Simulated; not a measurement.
# ZnCd2O3: a trial structure relaxed, part 2 of 3

The task: take a trial cell of ZnCd2O3 to zero force and stress.

DFT PBE, scalar-relativistic, plane waves, PAW. The steps go on from the part before.

**4. Rough relaxation on the coarse mesh**

input.yaml reads:

```yaml
crystal:
  lattice:
    - [3.48574774, 0.0, 0.0]
    - [-1.74287387, 3.01874609, 0.0]
    - [0.0, 0.0, 8.53830333]
  atoms:
    - { symbol: Zn, position: [0.66666667, 0.33333333, 0.33333333] }
    - { symbol: Cd, position: [0.0, 0.0, 0.0] }
    - { symbol: Cd, position: [0.33333333, 0.66666667, 0.66666667] }
    - { symbol: O, position: [0.33333333, 0.66666667, 0.91666667] }
    - { symbol: O, position: [0.66666667, 0.33333333, 0.58333333] }
    - { symbol: O, position: [0.0, 0.0, 0.25] }
basis:
  ecutwfc: 420
kpoints:
  mp_grid: { grid: [6, 6, 2] }
hamiltonian:
  xc: pbe
scf:
  occupations: { method: gaussian, width: 0.1 }
  lower_state_search: "off"
output:
  forces: true
  stress: true
  eigenvalues: true
relax:
  adjacent_minimum: "off"
  f_tol: 0.04
  max_steps: 70
  cell: { stress_tol: 0.4 }
```

On the command line:

```bash
$ dft run input.yaml --threads 1 --pin off --max-ram 2560MiB --backend cpu --events-out ev --progress --plain --runs-dir out
```

Output:

```text
Warning: RAYON_NUM_THREADS=1 ignored (pool sized by the plan → 1); use --threads N
Engine: dft, x86_64-unknown-linux-gnu
Pseudopotentials: kind: paw
Pseudopotential: Zn, paw, valence charge 12, recommended cutoff 420 eV (normal), Zn.paw
Pseudopotential: Cd, paw, valence charge 20, recommended cutoff 420 eV (normal), Cd.paw
Pseudopotential: O, paw, valence charge 6, recommended cutoff 420 eV (normal), O.paw
Functional definition: PBE
  parameter kappa = 0.804
  parameter beta = 0.06672455060314922
  exchange = pbe_x(kappa = kappa, mu = beta*pi^2/3)
  correlation = pbe_c(beta = beta)
Crystal: 6 atoms, lattice volume = 89.845 Å³
Basis set: ecut = 420 eV, 1739 PW (Γ), exchange–correlation on 48×48×120 points (8 copies of the dense FFT grid, shifted against one another)
Bands: 42, of which v1, the nominal top of the filled ones, is band 35 counted from 1 (34 counted from 0)
Symmetry: 6 space group operations
Space group: P3m1 (ITA 156), of the structure as read, at distance tolerance 4.5e-5 Å
k-points: 14 of 72 (time reversal used)
Non-local potential: Zn, projectors of the file, l = 0: 2, l = 1: 2, l = 2: 3, l = 3: 1
Non-local potential: Cd, projectors of the file, l = 0: 3, l = 1: 2, l = 2: 2, l = 3: 1
Non-local potential: O, projectors of the file, l = 0: 2, l = 1: 2, l = 2: 1
PAW form: soft (Blöchl's): semilocal exchange-correlation on the pseudo side does not see the compensation charge
PAW one-centre angular grid: Zn, 590 points (default); XC on 64 Gauss nodes
PAW one-centre angular grid: Cd, 590 points (default); XC on 64 Gauss nodes
PAW one-centre angular grid: O, 110 points (default); XC on 64 Gauss nodes
Initial density: superposition of atomic densities (neutral atoms: chi_scale 0, normalization atom), corrected by the library's trained network
Initial wavefunctions: pseudopotential atomic-orbital guess
Functional: x = pbe(κ = 0.804, μ = 0.2195149727645171), c = pbe(β = 0.06672455060314922)
SCF iter   1: F=—  HF=-21529.025072 eV  |F-HF|=—  |Δ(HF+E_count)|=         —  Δρ=2.52e-3  dr2=8.95e-3  ethr=1.77e-3  ⟨swp⟩=6.3  Hψ=2134  notcnv=0  defer=1
preconditioner: auto → LDOS  [insulator: Δε(μ)=1.295 eV  Ē_g=12.623 eV  σ=0.100 eV  W_gap=0.64  n_scr=36 (ndim 8)  ℏωp=28.8 eV  f_vac=0.096  D(μ)=0.49/eV (n_scr^D=2)  ε∞_Penn≈6.2  β→1.0]
SCF iter   2: F=—  HF=-21529.026570 eV  |F-HF|=—  |Δ(HF+E_count)|=   1.50e-3  Δρ=2.53e-3  dr2=5.02e-3  ethr=1.28e-5  ⟨swp⟩=2.0  Hψ=1079  notcnv=0  defer=2
SCF iter   3: F=—  HF=-21529.025571 eV  |F-HF|=—  |Δ(HF+E_count)|=   9.98e-4  Δρ=5.59e-4  dr2=2.90e-4  ethr=7.17e-6  ⟨swp⟩=2.0  Hψ=910  notcnv=0  defer=2
SCF iter   4: F=—  HF=-21529.025526 eV  |F-HF|=—  |Δ(HF+E_count)|=   4.56e-5  Δρ=2.66e-4  dr2=6.97e-5  ethr=4.14e-7  ⟨swp⟩=2.0  Hψ=910  notcnv=0  defer=2
SCF iter   5: F=—  HF=-21529.025396 eV  |F-HF|=—  |Δ(HF+E_count)|=   1.29e-4  Δρ=4.94e-5  dr2=1.43e-6  ethr=9.95e-8  ⟨swp⟩=2.0  Hψ=888  notcnv=0  defer=2
SCF iter   6: F=—  HF=-21529.025397 eV  |F-HF|=—  |Δ(HF+E_count)|=   6.66e-8  Δρ=1.72e-5  dr2=1.35e-7  ethr=2.04e-9  ⟨swp⟩=2.0  Hψ=913  notcnv=0  defer=2
SCF iter   7: F=-21529.025397 eV  HF=-21529.025397 eV  |F-HF|=7.13e-9  |Δ(HF+E_count)|=   2.93e-8  Δρ=5.66e-6  dr2=1.39e-8  ethr=1.43e-10  ⟨swp⟩=8.0  Hψ=2233  notcnv=0
SCF 1 converged in 7 iterations: F = -21529.025397 eV  dr2 = 1.39e-8
relax step   1: F+E_penalty+E_count = -21529.02539658 eV  Δ(F+E_penalty+E_count) = +0.000e0 eV  max|allowed force component| = 1.749e0 eV/Å  Δτ_max = 0.0000 Å  P = +4.460 GPa  Ω = 89.845 Å³  (7 SCF iters, dr2 threshold 1.00e-7 eV, accepted)
Crystal: 6 atoms, lattice volume = 92.770 Å³
Basis set: ecut = 420 eV, 1811 PW (Γ), exchange–correlation on 48×48×120 points (8 copies of the dense FFT grid, shifted against one another)
Initial density: handed on by an earlier stage of this run
Initial wavefunctions: those handed on with the density
iter 1 solved again at ethr=2.34e-4 eV; its pass at ethr=3.10e-3 eV (dr2=1.64e-1 eV) is discarded
SCF iter   1: F=—  HF=-21529.393447 eV  |F-HF|=—  |Δ(HF+E_count)|=         —  Δρ=1.47e-2  dr2=1.66e-1  ethr=2.34e-4  ⟨swp⟩=1.2  Hψ=2684  notcnv=0
preconditioner: auto → LDOS  [insulator: Δε(μ)=1.176 eV  Ē_g=12.393 eV  σ=0.100 eV  W_gap=0.64  n_scr=36 (ndim 8)  ℏωp=28.3 eV  f_vac=0.110  D(μ)=0.50/eV (n_scr^D=2)  ε∞_Penn≈6.2  β→1.0]
SCF iter   2: F=—  HF=-21529.433977 eV  |F-HF|=—  |Δ(HF+E_count)|=   4.05e-2  Δρ=1.30e-2  dr2=2.73e-1  ethr=2.34e-4  ⟨swp⟩=3.1  Hψ=1208  notcnv=0  defer=2
SCF iter   3: F=—  HF=-21529.353595 eV  |F-HF|=—  |Δ(HF+E_count)|=   8.04e-2  Δρ=1.97e-3  dr2=3.87e-3  ethr=2.34e-4  ⟨swp⟩=2.0  Hψ=1091  notcnv=0  defer=23
SCF iter   4: F=—  HF=-21529.353076 eV  |F-HF|=—  |Δ(HF+E_count)|=   5.20e-4  Δρ=1.11e-3  dr2=7.41e-4  ethr=5.52e-6  ⟨swp⟩=2.0  Hψ=908  notcnv=0  defer=24
SCF iter   5: F=—  HF=-21529.352860 eV  |F-HF|=—  |Δ(HF+E_count)|=   2.16e-4  Δρ=1.51e-4  dr2=1.33e-5  ethr=1.06e-6  ⟨swp⟩=2.0  Hψ=935  notcnv=0  defer=24
SCF iter   6: F=—  HF=-21529.352979 eV  |F-HF|=—  |Δ(HF+E_count)|=   1.19e-4  Δρ=5.98e-5  dr2=2.06e-6  ethr=1.90e-8  ⟨swp⟩=2.1  Hψ=949  notcnv=0  defer=24
SCF iter   7: F=-21529.352979 eV  HF=-21529.352979 eV  |F-HF|=1.98e-8  |Δ(HF+E_count)|=   1.30e-7  Δρ=1.54e-5  dr2=1.22e-7  ethr=8.57e-10  ⟨swp⟩=9.2  Hψ=2464  notcnv=0
SCF 2 converged in 7 iterations: F = -21529.352979 eV  dr2 = 1.22e-7
relax step   2: F+E_penalty+E_count = -21529.35297868 eV  Δ(F+E_penalty+E_count) = -3.276e-1 eV  max|allowed force component| = 6.961e-1 eV/Å  Δτ_max = 0.1422 Å  P = -0.949 GPa  Ω = 92.770 Å³  energy of the carried Pulay correction = -8.460e-3 eV  (7 SCF iters, dr2 threshold 6.00e-7 eV, accepted)
Crystal: 6 atoms, lattice volume = 91.445 Å³
iter 1 solved again at ethr=2.52e-5 eV; its pass at ethr=3.10e-3 eV (dr2=1.76e-2 eV) is discarded
SCF iter   1: F=—  HF=-21529.398015 eV  |F-HF|=—  |Δ(HF+E_count)|=         —  Δρ=5.56e-3  dr2=1.77e-2  ethr=2.52e-5  ⟨swp⟩=1.1  Hψ=2653  notcnv=0
preconditioner: auto → LDOS  [insulator: Δε(μ)=1.302 eV  Ē_g=12.496 eV  σ=0.100 eV  W_gap=0.64  n_scr=36 (ndim 8)  ℏωp=28.5 eV  f_vac=0.095  D(μ)=0.52/eV (n_scr^D=2)  ε∞_Penn≈6.2  β→1.0]
SCF iter   2: F=—  HF=-21529.399748 eV  |F-HF|=—  |Δ(HF+E_count)|=   1.73e-3  Δρ=3.54e-3  dr2=1.86e-2  ethr=2.52e-5  ⟨swp⟩=2.0  Hψ=1119  notcnv=0
SCF iter   3: F=—  HF=-21529.394103 eV  |F-HF|=—  |Δ(HF+E_count)|=   5.64e-3  Δρ=9.12e-4  dr2=9.19e-4  ethr=2.52e-5  ⟨swp⟩=2.0  Hψ=956  notcnv=0
SCF iter   4: F=—  HF=-21529.393915 eV  |F-HF|=—  |Δ(HF+E_count)|=   1.88e-4  Δρ=2.75e-4  dr2=4.93e-5  ethr=1.31e-6  ⟨swp⟩=2.0  Hψ=997  notcnv=0
SCF iter   5: F=—  HF=-21529.393985 eV  |F-HF|=—  |Δ(HF+E_count)|=   6.94e-5  Δρ=9.76e-5  dr2=5.23e-6  ethr=7.04e-8  ⟨swp⟩=2.0  Hψ=948  notcnv=0
SCF iter   6: F=-21529.393983 eV  HF=-21529.393983 eV  |F-HF|=1.44e-7  |Δ(HF+E_count)|=   1.47e-6  Δρ=1.85e-5  dr2=2.59e-7  ethr=8.57e-10  ⟨swp⟩=5.1  Hψ=2669  notcnv=0
SCF 3 converged in 6 iterations: F = -21529.393983 eV  dr2 = 2.59e-7
relax step   3: F+E_penalty+E_count = -21529.39398328 eV  Δ(F+E_penalty+E_count) = -4.100e-2 eV  max|allowed force component| = 1.616e-1 eV/Å  Δτ_max = 0.0711 Å  P = +0.191 GPa  Ω = 91.445 Å³  energy of the carried Pulay correction = -4.661e-3 eV  (6 SCF iters, dr2 threshold 6.00e-7 eV, accepted)
Crystal: 6 atoms, lattice volume = 91.601 Å³
Basis set: ecut = 420 eV, 1799 PW (Γ), exchange–correlation on 48×48×120 points (8 copies of the dense FFT grid, shifted against one another)
iter 1 solved again at ethr=4.15e-6 eV; its pass at ethr=3.10e-3 eV (dr2=2.91e-3 eV) is discarded
SCF iter   1: F=—  HF=-21529.398220 eV  |F-HF|=—  |Δ(HF+E_count)|=         —  Δρ=2.23e-3  dr2=3.26e-3  ethr=4.15e-6  ⟨swp⟩=2.0  Hψ=2538  notcnv=0
preconditioner: auto → LDOS  [insulator: Δε(μ)=1.327 eV  Ē_g=12.486 eV  σ=0.100 eV  W_gap=0.65  n_scr=36 (ndim 8)  ℏωp=28.5 eV  f_vac=0.097  D(μ)=0.52/eV (n_scr^D=2)  ε∞_Penn≈6.2  β→1.0]
SCF iter   2: F=—  HF=-21529.398500 eV  |F-HF|=—  |Δ(HF+E_count)|=   2.80e-4  Δρ=1.55e-3  dr2=3.74e-3  ethr=4.15e-6  ⟨swp⟩=2.0  Hψ=1009  notcnv=0
SCF iter   3: F=—  HF=-21529.397330 eV  |F-HF|=—  |Δ(HF+E_count)|=   1.17e-3  Δρ=3.47e-4  dr2=9.92e-5  ethr=4.15e-6  ⟨swp⟩=2.0  Hψ=925  notcnv=0
SCF iter   4: F=—  HF=-21529.397428 eV  |F-HF|=—  |Δ(HF+E_count)|=   9.73e-5  Δρ=1.14e-4  dr2=6.84e-6  ethr=1.42e-7  ⟨swp⟩=2.0  Hψ=959  notcnv=0
SCF iter   5: F=—  HF=-21529.397427 eV  |F-HF|=—  |Δ(HF+E_count)|=   1.01e-6  Δρ=3.22e-5  dr2=6.15e-7  ethr=9.77e-9  ⟨swp⟩=2.0  Hψ=924  notcnv=0
SCF iter   6: F=-21529.397426 eV  HF=-21529.397426 eV  |F-HF|=2.01e-9  |Δ(HF+E_count)|=   1.23e-7  Δρ=6.01e-6  dr2=1.63e-8  ethr=8.57e-10  ⟨swp⟩=5.2  Hψ=2275  notcnv=0
SCF 4 converged in 6 iterations: F = -21529.397426 eV  dr2 = 1.63e-8
relax step   4: F+E_penalty+E_count = -21529.39742646 eV  Δ(F+E_penalty+E_count) = -3.443e-3 eV  max|allowed force component| = 5.507e-2 eV/Å  Δτ_max = 0.0197 Å  P = -0.020 GPa  Ω = 91.601 Å³  energy of the carried Pulay correction = -5.112e-3 eV  (6 SCF iters, dr2 threshold 6.00e-7 eV, accepted)
Crystal: 6 atoms, lattice volume = 91.588 Å³
iter 1 solved again at ethr=5.08e-7 eV; its pass at ethr=3.10e-3 eV (dr2=3.56e-4 eV) is discarded
SCF iter   1: F=—  HF=-21529.397848 eV  |F-HF|=—  |Δ(HF+E_count)|=         —  Δρ=9.26e-4  dr2=3.79e-4  ethr=5.08e-7  ⟨swp⟩=2.0  Hψ=2520  notcnv=0
preconditioner: auto → LDOS  [insulator: Δε(μ)=1.328 eV  Ē_g=12.490 eV  σ=0.100 eV  W_gap=0.66  n_scr=36 (ndim 8)  ℏωp=28.5 eV  f_vac=0.096  D(μ)=0.52/eV (n_scr^D=2)  ε∞_Penn≈6.2  β→1.0]
SCF iter   2: F=—  HF=-21529.397806 eV  |F-HF|=—  |Δ(HF+E_count)|=   4.20e-5  Δρ=4.38e-4  dr2=1.48e-4  ethr=5.08e-7  ⟨swp⟩=2.0  Hψ=1051  notcnv=0
SCF iter   3: F=—  HF=-21529.397885 eV  |F-HF|=—  |Δ(HF+E_count)|=   7.93e-5  Δρ=6.31e-5  dr2=3.61e-6  ethr=2.11e-7  ⟨swp⟩=2.0  Hψ=1021  notcnv=0
SCF iter   4: F=—  HF=-21529.397884 eV  |F-HF|=—  |Δ(HF+E_count)|=   3.97e-7  Δρ=3.51e-5  dr2=1.34e-6  ethr=5.16e-9  ⟨swp⟩=2.0  Hψ=954  notcnv=0
SCF iter   5: F=-21529.397884 eV  HF=-21529.397884 eV  |F-HF|=6.09e-8  |Δ(HF+E_count)|=   3.56e-7  Δρ=8.86e-6  dr2=7.65e-8  ethr=2.71e-10  ⟨swp⟩=3.1  Hψ=2421  notcnv=0
SCF 5 converged in 5 iterations: F = -21529.397884 eV  dr2 = 7.65e-8
relax step   5: F+E_penalty+E_count = -21529.39788406 eV  Δ(F+E_penalty+E_count) = -4.576e-4 eV  max|allowed force component| = 1.409e-2 eV/Å  Δτ_max = 0.0064 Å  P = -0.014 GPa  Ω = 91.588 Å³  energy of the carried Pulay correction = -5.074e-3 eV  (5 SCF iters, dr2 threshold 1.90e-7 eV, accepted)
Initial wavefunctions: pseudopotential atomic-orbital guess (no wavefunctions were taken with the density)
iter 1 solved again at ethr=1.26e-7 eV; its pass at ethr=3.10e-3 eV (dr2=8.83e-5 eV) is discarded
SCF iter   1: F=—  HF=-21529.403685 eV  |F-HF|=—  |Δ(HF+E_count)|=         —  Δρ=2.82e-4  dr2=6.40e-6  ethr=1.26e-7  ⟨swp⟩=3.0  Hψ=3544  notcnv=0
preconditioner: auto → LDOS  [insulator: Δε(μ)=1.326 eV  Ē_g=12.490 eV  σ=0.100 eV  W_gap=0.65  n_scr=36 (ndim 8)  ℏωp=28.5 eV  f_vac=0.096  D(μ)=0.52/eV (n_scr^D=2)  ε∞_Penn≈6.2  β→1.0]
SCF iter   2: F=—  HF=-21529.404440 eV  |F-HF|=—  |Δ(HF+E_count)|=   7.55e-4  Δρ=1.10e-4  dr2=8.23e-6  ethr=9.15e-9  ⟨swp⟩=2.0  Hψ=987  notcnv=0
SCF iter   3: F=—  HF=-21529.404436 eV  |F-HF|=—  |Δ(HF+E_count)|=   4.15e-6  Δρ=3.72e-5  dr2=9.19e-7  ethr=9.15e-9  ⟨swp⟩=2.0  Hψ=966  notcnv=0
SCF iter   4: F=—  HF=-21529.404437 eV  |F-HF|=—  |Δ(HF+E_count)|=   1.66e-6  Δρ=7.55e-6  dr2=3.16e-8  ethr=1.31e-9  ⟨swp⟩=2.1  Hψ=951  notcnv=0
SCF iter   5: F=-21529.404437 eV  HF=-21529.404437 eV  |F-HF|=1.15e-9  |Δ(HF+E_count)|=   7.63e-8  Δρ=2.36e-6  dr2=3.21e-9  ethr=5.49e-12  ⟨swp⟩=2.9  Hψ=2298  notcnv=0
SCF 6 converged in 5 iterations: F = -21529.404437 eV  dr2 = 3.21e-9
relax step   6: F+E_penalty+E_count = -21529.40443747 eV  Δ(F+E_penalty+E_count) = -6.553e-3 eV  max|allowed force component| = 1.381e-2 eV/Å  Δτ_max = 0.0000 Å  P = +0.103 GPa  Ω = 91.588 Å³  stress off target by 1.59e-1 GPa  SCF on the basis re-selected at this cell (its energy is not comparable with the rows above)  (5 SCF iters)
basis re-selected at this cell: Δ(F+E_penalty+E_count) = -6.553e-3 eV, ΔP = +0.118 GPa vs the last step (what re-selecting the basis moved, of the pressure what is left beyond the Pulay correction that the steps carried, after the strain that the cell walked since its last selection, with what the two solves' SCF thresholds leave and, on support functions, any second-order correction that the steps lacked; it is no measure of the basis error at this ecutwfc). This SCF's stress stands 1.59e-1 GPa from its target on what of the cell is left free (relax.cell.stress_tol is 4.00e-1 GPa) and its largest allowed force component is 1.38e-2 eV/Å (relax.f_tol is 4.00e-2 eV/Å): within both
SCF converged after 5 iterations
Free energy (F): -21529.404437 eV
Harris-Foulkes:  -21529.404437 eV  (|F-HF|=1.15e-9)
Internal energy: -21529.401851 eV  (E = F + TS)
E sigma→0 (E₀):  -21529.403144 eV
Entropy (-TS):   -0.002586 eV (-0.431 meV/atom)
Fermi energy:    8.018784 eV
--- Per-component energies (eV) ---
  E_band       = -885.828764
  E_kinetic    = 1661.025843
  E_local      = -9510.276186  (includes V_loc(G=0)·N_el)
  E_nonlocal   = 833.930449
  E_hartree    = 4248.899700
  E_xc         = -708.455270
  E_vxc        = -773.017274  (∫ρ·V_xc dr)
  E_paw        = -10475.116411  (= ΣΔE_a)
  E_vpaw       = -1595.295464  (= ΣTr[D̂ρ^β])
  E_aug_tail   = 0.006842  (compensation charges beyond the density's cutoff)
  E_ewald      = -7579.416817
  E_smearing   = -0.002586  (= −TS)
  E_closure    = -0.000000  (closes the sum)
  Σ components = -21529.404437   (vs F -21529.404437, Δ=0.00e0)
--- Forces (eV/Å), atoms counted from 1 ---
  atom   1  Zn    -0.00000000     0.00000000    -0.00042422
  atom   2  Cd     0.00000000     0.00000000    -0.01255180
  atom   3  Cd     0.00000000     0.00000000     0.01380481
  atom   4  O     -0.00000000     0.00000000     0.00133146
  atom   5  O     -0.00000000     0.00000000    -0.00895002
  atom   6  O     -0.00000000    -0.00000000     0.00677951
  max |Σ_I F_I| component: 1.03e-5 eV/Å
--- Stress (GPa, compression-positive) ---
        0.075263       0.000000       0.000000
        0.000000       0.075263      -0.000000
        0.000000      -0.000000       0.159478
  P = ⅓ Tr σ = 0.1033 GPa (1.033 kbar)
--- Band table (eV; the first three rows and the last of 14) ---
  k-point 0: bands = ["-92.2644", "-92.1504", "-53.3664", "-53.3664", "-53.3352", "-53.2519", "-53.2519", "-53.2249", "-9.0457", "-8.7355", "-8.6852", "0.9816", "1.0201", "1.0201", "1.1623", "1.1623", "1.3361", "1.7446", "1.7446", "1.9092", "1.9092", "2.7674", "2.8450", "2.8450", "3.5346", "3.5346", "4.7035", "4.9077", "7.3027", "7.3027", "7.5522", "7.5522", "7.8048", "7.9539", "7.9910", "7.9910", "11.1200", "11.4217", "15.4840", "16.3744", "19.8415", "19.8415"]
  k-point 1: bands = ["-92.2644", "-92.1504", "-53.3664", "-53.3664", "-53.3352", "-53.2519", "-53.2519", "-53.2249", "-9.0147", "-8.8278", "-8.6242", "0.9074", "1.0249", "1.0249", "1.1584", "1.1584", "1.4378", "1.7464", "1.7464", "1.9021", "1.9021", "2.8499", "2.8499", "3.0907", "3.5365", "3.5365", "3.6098", "6.3641", "6.4799", "7.2145", "7.2145", "7.7340", "7.7340", "7.8950", "7.8950", "9.3167", "9.5694", "12.5105", "14.6059", "17.7690", "19.1014", "19.8343"]
  k-point 2: bands = ["-92.2644", "-92.1503", "-53.3681", "-53.3668", "-53.3351", "-53.2536", "-53.2524", "-53.2247", "-8.9611", "-8.6882", "-8.6456", "1.0099", "1.1137", "1.1207", "1.1824", "1.2811", "1.4307", "1.6775", "1.7420", "1.8996", "1.9082", "2.8042", "2.8979", "2.9276", "3.5000", "3.5344", "4.8402", "4.9587", "6.5038", "6.7405", "6.9926", "7.0384", "7.4639", "7.8087", "7.8204", "9.3191", "11.6403", "12.2157", "15.9529", "16.5784", "18.0663", "18.8520"]
  k-point 13: bands = ["-92.2641", "-92.1500", "-53.3714", "-53.3709", "-53.3345", "-53.2570", "-53.2565", "-53.2241", "-8.6053", "-8.5546", "-8.5375", "1.1272", "1.2747", "1.3535", "1.5955", "1.6108", "1.6908", "1.7202", "1.8187", "2.1342", "2.3178", "3.0935", "3.2897", "3.3161", "3.5210", "3.7866", "4.1321", "4.4253", "4.6388", "5.8516", "6.0652", "6.2265", "6.5474", "6.5736", "6.6869", "13.9171", "14.2594", "14.3943", "14.7867", "15.2451", "15.4286", "16.6950"]
--- Relaxed structure (5 steps of the walk, 5 accepted, 1 SCFs on fresh bases) ---
  F+E_penalty+E_count = -21529.40443747 eV   max|allowed force component| = 1.381e-2 eV/Å   (the final SCF, on the basis selected at the relaxed cell)
  cell:  # Å, volume = 91.5876 Å³
    - [3.483299046119763, -4.796469769959585e-33, 5.192485946329768e-18]
    - [-1.7416495230598814, 3.0166254629178173, -2.5962429731648875e-18]
    - [1.271894106602117e-17, -5.8744517519772246e-33, 8.71614442958867]
  atoms:
    - { symbol: Zn, position: [0.6666666666666666, 0.3333333333333333, 0.3344717383134648] }
    - { symbol: Cd, position: [2.5964485037326908e-18, -1.5595312124474332e-34, 0.014321388216648938] }
    - { symbol: Cd, position: [0.3333333333333333, 0.6666666666666666, 0.6599741531108787] }
    - { symbol: O, position: [0.3333333333333333, 0.6666666666666666, 0.9122763192891975] }
    - { symbol: O, position: [0.6666666666666666, 0.3333333333333333, 0.5597482017211561] }
    - { symbol: O, position: [3.482420817294334e-18, -4.111491378270506e-34, 0.26920819934865403] }
```

Wall time 71 s (1 thread of Intel Xeon at 2.50GHz (Skylake/Cascade Lake), shared host); peak memory 0.38 GiB.

Step by step:

```csv
step,energy from step 1 (eV/cell),largest force component (eV/Å),pressure (GPa),volume (Å³)
1,0.0000,1.7490,4.46,89.85
2,-0.3276,0.6961,-0.95,92.77
3,-0.3686,0.1616,0.19,91.44
4,-0.3720,0.0551,-0.02,91.60
5,-0.3725,0.0141,-0.01,91.59
6,-0.3790,0.0138,0.10,91.59
```

Step 1 is the start. Step 6 repeats the geometry before it on a plane-wave basis chosen anew for that cell, so its energy need not be comparable with the rows above.

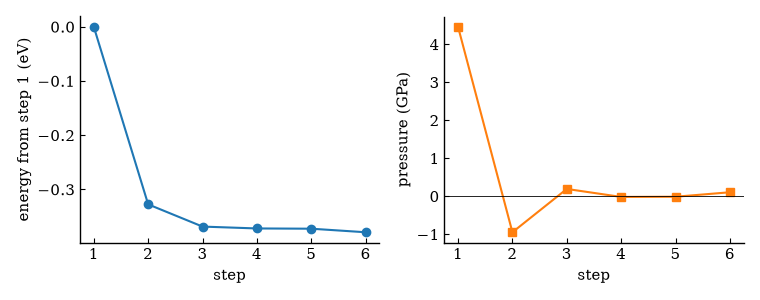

Energy and pressure along the relaxation.

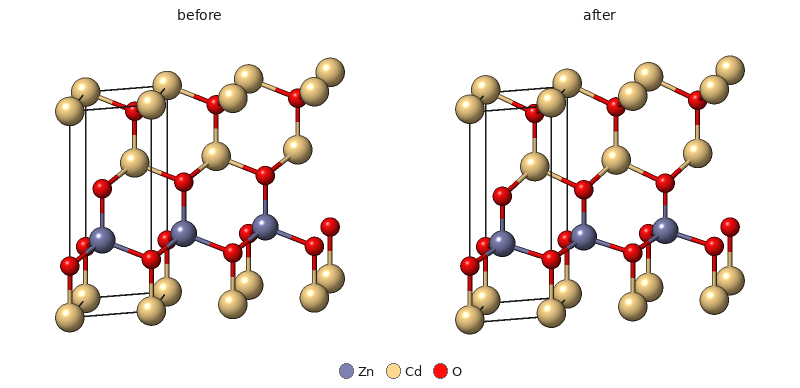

Before and after, at one scale.

|  | before | after | change |
| --- | --- | --- | --- |
| a (Å) | 3.486 | 3.483 | -0.1 % |
| b (Å) | 3.486 | 3.483 | -0.1 % |
| c (Å) | 8.538 | 8.716 | +2.1 % |
| volume (Å³/atom) | 14.97 | 15.26 | +1.9 % |
| shortest distance (Å) | 2.135 | 1.964 | -8.0 % |
| space group (0.01 Å) | P3m1 | P3m1 | same |

The run keeps the 6 symmetry operations of the start, so it could not have lowered the symmetry.

[end of part 2 of 3]
